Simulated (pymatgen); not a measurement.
# CrInO₃ seen with X-rays and with neutrons

CrInO₃ in the orthorhombic space group Pnma; a = 5.450 Å, b = 7.730 Å and c = 5.247 Å (computed by DFT). Both patterns were computed from this one structure by kinematic theory, for Cu Kα radiation (1.5418 Å) and neutrons of 1.494 Å (nuclear scattering alone). The axis d doesn’t depend on the wavelength, so lines of the same planes stand at the same place.

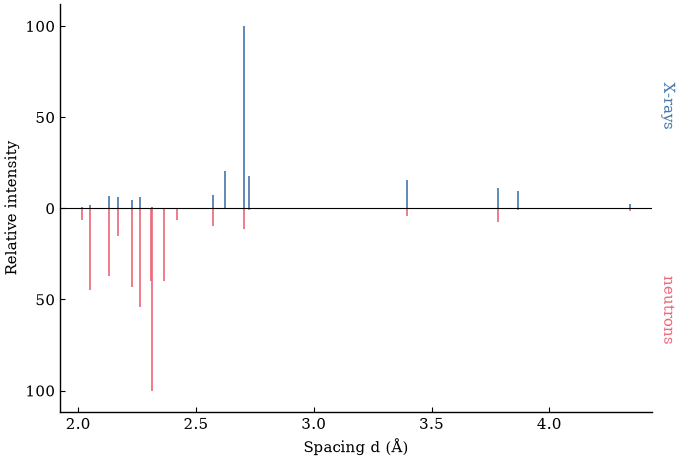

In the range that both cover, (121) (d = 2.702 Å) is the strongest line with X-rays and (031) (d = 2.313 Å) with neutrons. (031) goes from 1 % with X-rays to 100 % with neutrons. (121) goes from 100 % with X-rays to 11 % with neutrons. X-rays scatter from electrons, so In with 49 of them outweighs O with 8, and the atoms' scattering falls off towards small d. Neutrons scatter from nuclei, without such a fall-off, and with scattering lengths that have nothing to do with the number of electrons: 4.1 fm for In, 3.6 fm for Cr and 5.8 fm for O. The X-ray pattern was computed with B factors of 1.0 to 1.4 Å², the neutron pattern with B factors of 0.4 to 0.8 Å². Both patterns are scaled to their strongest line in the range shown, and some weak lines are left out. The run says nothing on whether this crystal structure is the stable one.

Measured cost of the runs behind these results (pymatgen, CrInO3), all on 1 thread of Arm Neoverse V1, shared host:

| run | wall time |
| --- | --- |
| X-ray powder pattern | 1.7 s |
| neutron powder pattern | 1.6 s |
